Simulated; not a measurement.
# Charge states of V_Ga(2) in Ga₂O₃

A Ga vacancy (V_Ga(2)) in Ga₂O₃ (C2/m), in a supercell of 120 atoms. The total energies were computed with PBEsol, at geometries from r²SCAN. The number in brackets tells inequivalent sites apart, in the order of the run's input. Formation energies are given with chemical potentials of the pure elements. For Ga this is the Ga-rich limit, where the defect costs the most; under O-rich conditions every energy is 4.82 eV lower. The solid line is the lowest formation energy, dotted lines continue each charge state, and the slope is the charge.

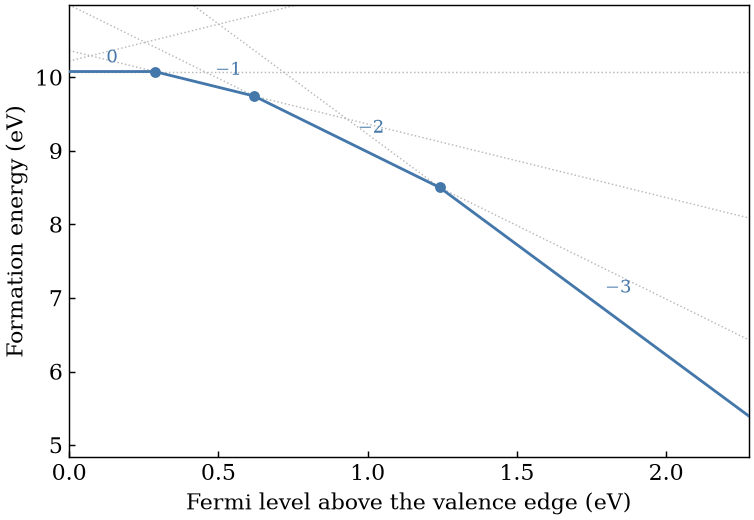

From the valence edge to the conduction edge the lowest charge state goes 0 → −1 → −2 → −3. The transition levels are ε(0/−1) = 0.29 eV, ε(−1/−2) = 0.62 eV and ε(−2/−3) = 1.24 eV, counted from the valence edge. ε(+1/0) lies less than 0.2 eV outside the gap, too little to rule it out inside.

| charge state | formation energy at the valence edge (eV) | at the conduction edge (eV) |
| --- | --- | --- |
| +1 | 10.22 | 12.50 |
| 0 | 10.08 | 10.08 |
| −1 | 10.36 | 8.09 |
| −2 | 10.98 | 6.43 |
| −3 | 12.23 | 5.40 |

Charge states from +1 to −3 were run. The corrections for finite cell size reach 1.93 eV. PBEsol gives a gap of 2.28 eV, probably less than the measured one, and it can misplace deep levels by several tenths of an eV.

Wall times in the study that this comes from, which may hold more runs than are used here, on shared hosts:

| run | level | formula | atoms | charge | k-mesh | cutoff | hardware | runs | wall time |
| --- | --- | --- | --- | --- | --- | --- | --- | --- | --- |
| DFPT phonons | PBEsol | Ga2O3 | 10 | 0 | 8×8×4 | 420 eV | 1 × NVIDIA GB200 (shared by up to 2 runs) with 32 threads of Arm Neoverse V2 | 1 | 26 s |
| SCF | PBEsol | Ga47O72 | 119 | -3 | 1×1×1 | 420 eV | 1 × NVIDIA GB200 (shared by up to 2 runs) with 32 threads of Arm Neoverse V2 | 1 | 2.6 s |
| SCF | PBEsol, spin-polarised | Ga47O72 | 119 | -2 | 1×1×1 | 420 eV | 1 × NVIDIA GB200 (shared by up to 2 runs) with 32 threads of Arm Neoverse V2 | 1 | 3.5 s |
| SCF | PBEsol | Ga47O72 | 119 | -1 | 1×1×1 | 420 eV | 1 × NVIDIA GB200 (shared by up to 2 runs) with 32 threads of Arm Neoverse V2 | 1 | 2.7 s |
| SCF | PBEsol, spin-polarised | Ga47O72 | 119 | -1 | 1×1×1 | 420 eV | 1 × NVIDIA GB200 (shared by up to 2 runs) with 32 threads of Arm Neoverse V2 | 1 | 4 s |
| SCF | PBEsol, spin-polarised | Ga47O72 | 119 | 0 | 1×1×1 | 420 eV | 1 × NVIDIA GB200 (shared by up to 2 runs) with 32 threads of Arm Neoverse V2 | 2 | 3.4 to 3.5 s each |
| SCF | PBEsol | Ga47O72 | 119 | +1 | 1×1×1 | 420 eV | 1 × NVIDIA GB200 (shared by up to 2 runs) with 32 threads of Arm Neoverse V2 | 1 | 2.8 s |
| SCF | PBEsol, spin-polarised | Ga47O72 | 119 | +1 | 1×1×1 | 420 eV | 1 × NVIDIA GB200 (shared by up to 2 runs) with 32 threads of Arm Neoverse V2 | 1 | 3.8 s |
| SCF | PBEsol | Ga2O3 | 60 | 0 | 1×1×2 | 420 eV | 1 × NVIDIA GB200 (shared by up to 2 runs) with 32 threads of Arm Neoverse V2 | 1 | 1.5 s |
| SCF and bands | PBEsol | Ga2O3 | 10 | 0 | 9×9×5 | 420 eV | 1 × NVIDIA GB200 (shared by up to 2 runs) with 32 threads of Arm Neoverse V2 | 1 | 3.6 s |
| place-levels (post-processing) | PBEsol | Ga47O72 | 119 | 0 | – | – | 32 threads of Arm Neoverse V2 | 1 | 0.66 s |

Each time is that of one step. Some steps read the files of earlier runs, which need not all be listed here.
